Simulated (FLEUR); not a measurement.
# CrPdO2: parallel and opposed starts, part 2 of 3

Aim: find out whether CrPdO2 carries moments, and which collinear order costs least.

FLEUR MaX-R8.1; PBEsol; all-electron FLAPW, Dirac cores, scalar-relativistic bands.

So far. Step 2 (Run 1 (ferro +)): After 26 cycles the largest moment stands at 2.68 μB.

### 3. Start 2: antiferro q=(0,1/2,1/2) +-

An opposed order shows whether neighbours prefer unlike signs.

The cell is doubled to 8 atoms to hold this order. The mesh is halved along the doubled vector, so that both cells sample the same points. The k list default-1 (kpts.xml, not shown) is a Γ-centred 8×4×8 mesh.

File inp.xml:

```
<?xml version="1.0" encoding="UTF-8" standalone="no"?>
<fleurInput fleurInputVersion="0.39">
   <comment>
      CrPdO2
   </comment>
   <calculationSetup>
      <cutoffs Kmax="4.4" Gmax="13.2" GmaxXC="13.2" numbands="0"/>
      <scfLoop itmax="130" minDistance="0.00002" maxIterBroyd="15" imix="Anderson" alpha="0.05" precondParam="0.0" spinf="2.0" sdNocoIR="T"/>
      <coreElectrons ctail="T" frcor="F" kcrel="0" coretail_lmax="0"/>
      <xcFunctional name="PBEs" relativisticCorrections="F"/>
      <magnetism jspins="2"/>
      <soc l_soc="F" theta="0.0" phi="0.0" spav="F"/>
      <expertModes spex="0" secvar="F"/>
      <geometryOptimization l_f="F" forcealpha="1.0" forcemix="BFGS" epsdisp="0.00001" epsforce="0.00001"/>
      <ldaU l_linMix="F" mixParam="0.05" spinf="1.0"/>
   </calculationSetup>
   <cell>
      <bzIntegration valenceElectrons="84.0" mode="hist" fermiSmearingEnergy="0.00293995">
         <kPointListSelection listName="default-1"/>
         <xi:include xmlns:xi="http://www.w3.org/2001/XInclude" href="kpts.xml"> </xi:include>
      </bzIntegration>
      <xi:include xmlns:xi="http://www.w3.org/2001/XInclude" href="sym.xml"> </xi:include>
      <bulkLattice scale="1.0">
         <bravaisMatrix>
            <row-1>    2.7817832282459318     1.6060632956172374    11.3750129740966681</row-1>
            <row-2>   -5.5635664565296583     3.2121265911777828    22.7500259482122296</row-2>
            <row-3>   -2.7817832283026234    -1.6060632957873127    22.7500259481933362</row-3>
         </bravaisMatrix>
      </bulkLattice>
   </cell>
   <atomSpecies>
      <species name="Chromium (3.000" element="Cr" atomicNumber="24">
         <mtSphere radius="2.32" gridPoints="767" logIncrement="0.016"/>
         <atomicCutoffs lmax="8" lnonsphr="6"/>
         <electronConfig flipSpins="F">
            <coreConfig>(1s1/2) (2s1/2) (2p1/2) (2p3/2)</coreConfig>
            <valenceConfig>(3s1/2) (3p1/2) (3p3/2) (4s1/2) (3d3/2) (3d5/2)</valenceConfig>
            <stateOccupation state="(4s1/2)" spinUp="0.5" spinDown="0.5"/>
            <stateOccupation state="(3d3/2)" spinUp="1.0" spinDown="1.0"/>
            <stateOccupation state="(3d5/2)" spinUp="3.0" spinDown="0.0"/>
         </electronConfig>
         <energyParameters s="4" p="4" d="3" f="4"/>
         <lo type="SCLO" l="0" n="3" eDeriv="0"/>
         <lo type="SCLO" l="1" n="3" eDeriv="0"/>
      </species>
      <species name="Chromium (-3.000" element="Cr" atomicNumber="24">
         <mtSphere radius="2.32" gridPoints="767" logIncrement="0.016"/>
         <atomicCutoffs lmax="8" lnonsphr="6"/>
         <electronConfig flipSpins="F">
            <coreConfig>(1s1/2) (2s1/2) (2p1/2) (2p3/2)</coreConfig>
            <valenceConfig>(3s1/2) (3p1/2) (3p3/2) (4s1/2) (3d3/2) (3d5/2)</valenceConfig>
            <stateOccupation state="(4s1/2)" spinUp="0.5" spinDown="0.5"/>
            <stateOccupation state="(3d3/2)" spinUp="1.0" spinDown="1.0"/>
            <stateOccupation state="(3d5/2)" spinUp="0.0" spinDown="3.0"/>
         </electronConfig>
         <energyParameters s="4" p="4" d="3" f="4"/>
         <lo type="SCLO" l="0" n="3" eDeriv="0"/>
         <lo type="SCLO" l="1" n="3" eDeriv="0"/>
      </species>
      <species name="Palladium (Pd)" element="Pd" atomicNumber="46">
         <mtSphere radius="2.39" gridPoints="791" logIncrement="0.016"/>
         <atomicCutoffs lmax="8" lnonsphr="6"/>
         <electronConfig flipSpins="F">
            <coreConfig>(1s1/2) (2s1/2) (2p1/2) (2p3/2) (3s1/2) (3p1/2) (3p3/2) (4s1/2) (3d3/2) (3d5/2)</coreConfig>
            <valenceConfig>(4p1/2) (4p3/2) (5s1/2) (4d3/2) (4d5/2)</valenceConfig>
            <stateOccupation state="(5s1/2)" spinUp="0.500000" spinDown="0.500000"/>
            <stateOccupation state="(4d3/2)" spinUp="1.800000" spinDown="1.800000"/>
            <stateOccupation state="(4d5/2)" spinUp="2.700000" spinDown="2.700000"/>
         </electronConfig>
         <energyParameters s="5" p="5" d="4" f="4"/>
         <lo type="SCLO" l="1" n="4" eDeriv="0"/>
      </species>
      <species name="Oxygen (O)" element="O" atomicNumber="8">
         <mtSphere radius="1.31" gridPoints="433" logIncrement="0.024"/>
         <atomicCutoffs lmax="6" lnonsphr="4"/>
         <electronConfig flipSpins="F">
            <coreConfig>(1s1/2)</coreConfig>
            <valenceConfig>(2s1/2) (2p1/2) (2p3/2)</valenceConfig>
            <stateOccupation state="(2p1/2)" spinUp="0.666667" spinDown="0.666667"/>
            <stateOccupation state="(2p3/2)" spinUp="1.333333" spinDown="1.333333"/>
         </electronConfig>
         <energyParameters s="2" p="2" d="3" f="4"/>
      </species>
   </atomSpecies>
   <atomGroups>
      <atomGroup species="Chromium (3.000">
         <relPos label="                   1">1.000/2.000 .0000000000 1.000/2.000</relPos>
         <force calculate="T" relaxXYZ="TTT"/>
      </atomGroup>
      <atomGroup species="Chromium (-3.000">
         <relPos label="                   2">1.000/2.000 1.000/2.000 1.000/2.000</relPos>
         <force calculate="T" relaxXYZ="TTT"/>
      </atomGroup>
      <atomGroup species="Palladium (Pd)">
         <relPos label="                   3">.0000000000 .0000000000 .0000000000</relPos>
         <force calculate="T" relaxXYZ="TTT"/>
      </atomGroup>
      <atomGroup species="Palladium (Pd)">
         <relPos label="                   4">.0000000000 1.000/2.000 .0000000000</relPos>
         <force calculate="T" relaxXYZ="TTT"/>
      </atomGroup>
      <atomGroup species="Oxygen (O)">
         <relPos label="                   5">-.1113259100 .0000000000 -.1113259100</relPos>
         <relPos label="                   7">.1113259100 .0000000000 .1113259100</relPos>
         <force calculate="T" relaxXYZ="TTT"/>
      </atomGroup>
      <atomGroup species="Oxygen (O)">
         <relPos label="                   6">-.1113259100 1.000/2.000 -.1113259100</relPos>
         <relPos label="                   8">.1113259100 1.000/2.000 .1113259100</relPos>
         <force calculate="T" relaxXYZ="TTT"/>
      </atomGroup>
   </atomGroups>
   <output dos="F" band="F" slice="F">
      <bandDOS minEnergy="-.5*Htr" maxEnergy="0.5*Htr" sigma="0.015" storeEVData="T"/>
      <plotting iplot="0" polar="F">
         <plot TwoD="T" vec1="  1.0  0.0  0.0" vec2="  0.0  1.0  0.0" vec3="  0.0  0.0  1.0" zero="  0.0  0.0  0.0" file="plot"/>
      </plotting>
      <moessbauerParams electricFieldGradient="F" isomerShift="F" coreHyperfine="F" valenceHyperfine="F"/>
   </output>
</fleurInput>
```

File crystal.txt:

```
CrPdO2
&input film=F cartesian=F /
1.47205629008  0.84989209532  6.01939763970
-2.94411258018  1.69978419061  12.03879527941
-1.47205629011  -0.84989209541  12.03879527940
1.8897261246
1.0 1.0 1.0

8
24 0.50000000000  0.00000000000  0.50000000000 : 3.000
24 0.50000000000  0.50000000000  0.50000000000 : -3.000
46 0.00000000000  0.00000000000  0.00000000000
46 0.00000000000  0.50000000000  0.00000000000
8 0.88867409000  0.00000000000  0.88867409000
8 0.88867409000  0.50000000000  0.88867409000
8 0.11132591000  0.00000000000  0.11132591000
8 0.11132591000  0.50000000000  0.11132591000

&kpt div1=8 div2=4 div3=8 gamma=T /
```

Run with:

```console
OMP_NUM_THREADS=1 inpgen -f crystal.txt > inpgen.log  # inp.xml is then edited as shown
OMP_NUM_THREADS=1 mpirun -n 4 fleur_MPI > fleur.log
```

The log of the run:

```text
[banner, memory and clock lines left out]
Welcome to FLEUR        (www.flapw.de)
      MaX-Release 8.1          (www.max-centre.eu)

 ========== k-point set info ==========
 Selected k-point list: default-1
 k-point list type: mesh
 8 x 4 x 8
 Number of k points: 132

 [... set-up left out ...]
 Iteration:     1   Distance:      41.61132562 me/bohr^3
 Iteration:     2   Distance:      31.63403377 me/bohr^3
 Iteration:     3   Distance:      25.55531018 me/bohr^3
 Iteration:     4   Distance:      13.94152998 me/bohr^3
 Iteration:     5   Distance:      16.06663354 me/bohr^3
 Iteration:     6   Distance:       5.33897267 me/bohr^3
 Iteration:     7   Distance:       2.40918405 me/bohr^3
 Iteration:     8   Distance:       2.04932558 me/bohr^3
 Iteration:     9   Distance:       0.89751848 me/bohr^3
 Iteration:    10   Distance:       1.12485620 me/bohr^3
 Iteration:    11   Distance:       0.78891803 me/bohr^3
 Iteration:    12   Distance:       0.16879273 me/bohr^3
 Iteration:    13   Distance:       0.06365061 me/bohr^3
 Iteration:    14   Distance:       0.05768440 me/bohr^3
 Iteration:    15   Distance:       0.01285748 me/bohr^3
 Iteration:    16   Distance:       0.01116894 me/bohr^3

--- out.xml (last complete iteration) ---
<iteration numberForCurrentRun="   15" overallNumber="   15">
         [... left out ...]
         <bandgap value="0.0037417298" units="eV"/>
         <sumValenceSingleParticleEnergies value="-36.1158753919" units="Htr"/>
         <FermiEnergy value="0.3241879311" units="Htr"/>
         [... left out ...]
         <magneticMomentsInMTSpheres units="muBohr">
            <globalMagMoment atomType="1" vec="0.00000   0.00000   2.57869"/>
            <globalMagMoment atomType="2" vec="0.00000   0.00000  -2.57869"/>
            <globalMagMoment atomType="3" vec="0.00000   0.00000  -0.01880"/>
            <globalMagMoment atomType="4" vec="0.00000   0.00000   0.01880"/>
            <globalMagMoment atomType="5" vec="0.00000   0.00000   0.00139"/>
            <globalMagMoment atomType="6" vec="0.00000   0.00000  -0.00139"/>
         </magneticMomentsInMTSpheres>
         [... left out ...]
         <totalEnergy value="   -12489.0004048868" units="Htr">
            <sumOfEigenvalues value="    -7395.0196534438">
               <coreElectrons value="-7358.9037780518"/>
               <valenceElectrons value="-36.1158753919"/>
            </sumOfEigenvalues>
         [... left out ...]
            <freeEnergy value="-12489.0027093506"/>
            <extrapolationTo0K value="-12489.0015571187"/>
         </totalEnergy>
         <densityConvergence units="me/bohr^3">
            <chargeDensity spin="1" distance="0.0083948325"/>
            <chargeDensity spin="2" distance="0.0083948323"/>
            <overallChargeDensity distance="0.0107971278"/>
            <spinDensity distance="0.0128574832"/>
         </densityConvergence>
      </iteration>
```

The job ended after 12 min (4 MPI ranks of Arm Neoverse V2, shared host; peak memory 0.86 GiB).

The run was cut off at its time limit.

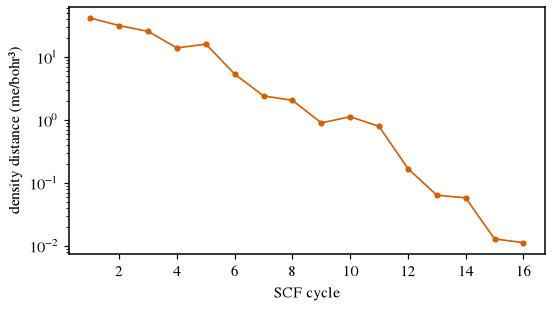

Distance of input and output densities by cycle.

After 16 cycles the density distance stands at 0.011 me/bohr³, still falling.

### 4. Start 3: antiferro q=(0,0,1/2) +-

Reversing part of the moments tests the sign of the couplings between them.

The cell is doubled to 8 atoms to hold this order. The mesh is halved along the doubled vector, so that both cells sample the same points. The k list default-1 (kpts.xml, not shown) is a Γ-centred 8×8×4 mesh.

Changes to inp.xml since step 3:

```diff
@@ -24,5 +24,5 @@
          <bravaisMatrix>
-            <row-1>    2.7817832282459318     1.6060632956172374    11.3750129740966681</row-1>
-            <row-2>   -5.5635664565296583     3.2121265911777828    22.7500259482122296</row-2>
-            <row-3>   -2.7817832283026234    -1.6060632957873127    22.7500259481933362</row-3>
+            <row-1>    2.7817832282837265     1.6060632955794427    11.3750129740966681</row-1>
+            <row-2>   -2.7817832282837265     1.6060632955794427    11.3750129740966681</row-2>
+            <row-3>    0.0000000000000000    -6.4242531826957165    22.7500259481933362</row-3>
          </bravaisMatrix>
@@ -86,3 +86,3 @@
       <atomGroup species="Chromium (3.000">
-         <relPos label="                   1">1.000/2.000 .0000000000 1.000/2.000</relPos>
+         <relPos label="                   1">1.000/2.000 1.000/2.000 .0000000000</relPos>
          <force calculate="T" relaxXYZ="TTT"/>
@@ -94,7 +94,4 @@
       <atomGroup species="Palladium (Pd)">
-         <relPos label="                   3">.0000000000 .0000000000 .0000000000</relPos>
-         <force calculate="T" relaxXYZ="TTT"/>
-      </atomGroup>
-      <atomGroup species="Palladium (Pd)">
-         <relPos label="                   4">.0000000000 1.000/2.000 .0000000000</relPos>
+         <relPos label="                   3">.0000000000 .0000000000 -1.000/4.000</relPos>
+         <relPos label="                   4">.0000000000 .0000000000 1.000/4.000</relPos>
          <force calculate="T" relaxXYZ="TTT"/>
@@ -102,4 +99,4 @@
       <atomGroup species="Oxygen (O)">
-         <relPos label="                   5">-.1113259100 .0000000000 -.1113259100</relPos>
-         <relPos label="                   7">.1113259100 .0000000000 .1113259100</relPos>
+         <relPos label="                   5">-.1113259100 -.1113259100 .1943370450</relPos>
+         <relPos label="                   7">.1113259100 .1113259100 -.1943370450</relPos>
          <force calculate="T" relaxXYZ="TTT"/>
@@ -107,4 +104,4 @@
       <atomGroup species="Oxygen (O)">
-         <relPos label="                   6">-.1113259100 1.000/2.000 -.1113259100</relPos>
-         <relPos label="                   8">.1113259100 1.000/2.000 .1113259100</relPos>
+         <relPos label="                   6">-.1113259100 -.1113259100 -.3056629550</relPos>
+         <relPos label="                   8">.1113259100 .1113259100 .3056629550</relPos>
          <force calculate="T" relaxXYZ="TTT"/>
```

File crystal.txt:

```
CrPdO2
&input film=F cartesian=F /
1.47205629010  0.84989209530  6.01939763970
-1.47205629010  0.84989209530  6.01939763970
0.00000000000  -3.39956838140  12.03879527940
1.8897261246
1.0 1.0 1.0

8
24 0.50000000000  0.50000000000  0.25000000000 : 3.000
24 0.50000000000  0.50000000000  0.75000000000 : -3.000
46 0.00000000000  0.00000000000  0.00000000000
46 0.00000000000  0.00000000000  0.50000000000
8 0.88867409000  0.88867409000  0.44433704500
8 0.88867409000  0.88867409000  0.94433704500
8 0.11132591000  0.11132591000  0.05566295500
8 0.11132591000  0.11132591000  0.55566295500

&kpt div1=8 div2=8 div3=4 gamma=T /
```

The log of the run:

```text
[banner, memory and clock lines left out]
Welcome to FLEUR        (www.flapw.de)
      MaX-Release 8.1          (www.max-centre.eu)

 ========== k-point set info ==========
 Selected k-point list: default-1
 k-point list type: mesh
 0 x 0 x 0
 Number of k points: 80

 [... set-up left out ...]
 Iteration:     1   Distance:      41.58456077 me/bohr^3
 Iteration:     2   Distance:      31.61903800 me/bohr^3
 Iteration:     3   Distance:      25.53154037 me/bohr^3
 Iteration:     4   Distance:      13.91972024 me/bohr^3
 Iteration:     5   Distance:      15.90633103 me/bohr^3
[...]
<sumOfEigenvalues value="    -7395.0187065174">
               <coreElectrons value="-7358.9032520465"/>
               <valenceElectrons value="-36.1154544710"/>
            </sumOfEigenvalues>
         [... left out ...]
            <freeEnergy value="-12489.0031774062"/>
            <extrapolationTo0K value="-12489.0020616339"/>
         </totalEnergy>
         <densityConvergence units="me/bohr^3">
            <chargeDensity spin="1" distance="0.0000024141"/>
            <chargeDensity spin="2" distance="0.0000036784"/>
            <overallChargeDensity distance="0.0000037462"/>
            <spinDensity distance="0.0000049682"/>
         </densityConvergence>
      </iteration>
```

Wall time 8.6 min (4 MPI ranks); peak memory 0.66 GiB.

Spin moment in the muffin-tin sphere by atom:

| atom | spin moment in the muffin-tin sphere (μB) |
| --- | --- |
| Cr1 | 2.57 |
| Cr2 | -2.57 |
| Pd3 | 0.00 |
| Pd4 | 0.00 |
| O5 | -0.01 |
| O6 | 0.01 |
| O7 | -0.01 |
| O8 | 0.01 |

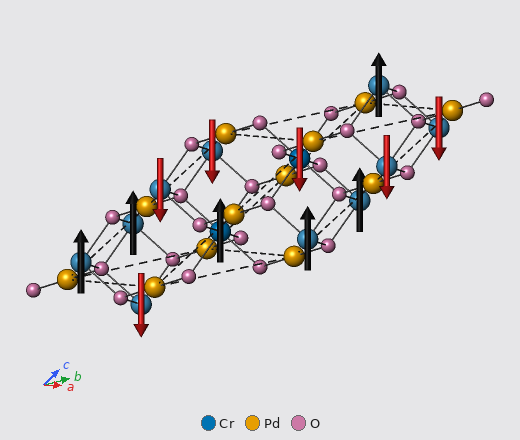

Spin moment in the muffin-tin sphere as arrows, the longest 2.57 μB. Up and down stand for the sign. Arrows give size and sign along the axis of quantisation, drawn up and down the page. The two directions have two colours. Some periodic images of atoms are drawn too.

Numbers from this step:

| Property | Result |
| --- | --- |
| free energy | -339843.0893 eV |
| program's band gap on this mesh (in a metal only a level spacing) | 0.009116 eV |
| magnetization | 0 μB |
| final state | antiferromagnetic |

It lies 48.4 meV a seeded atom under the first start, and its largest moment is 2.57 μB against 2.68 μB.

(Part 2 of 3 ends here.)

[Logs and program files are shortened in this print: banners, set-up blocks, solver, clock and traceback lines can be left out without a mark of their own.]

[Logs are printed without paths, hosts, clocks, repeated set-up lines and the standing remarks that a program may print on its own settings, such as how far it seeks lower states.]

[Hosts, paths, dates, database ids (printed as entryN), source tags and the programs' standing remarks are cut or masked in the printed files.]

[Where a cell is said to come from a database of computed structures, the database is the Materials Project.]
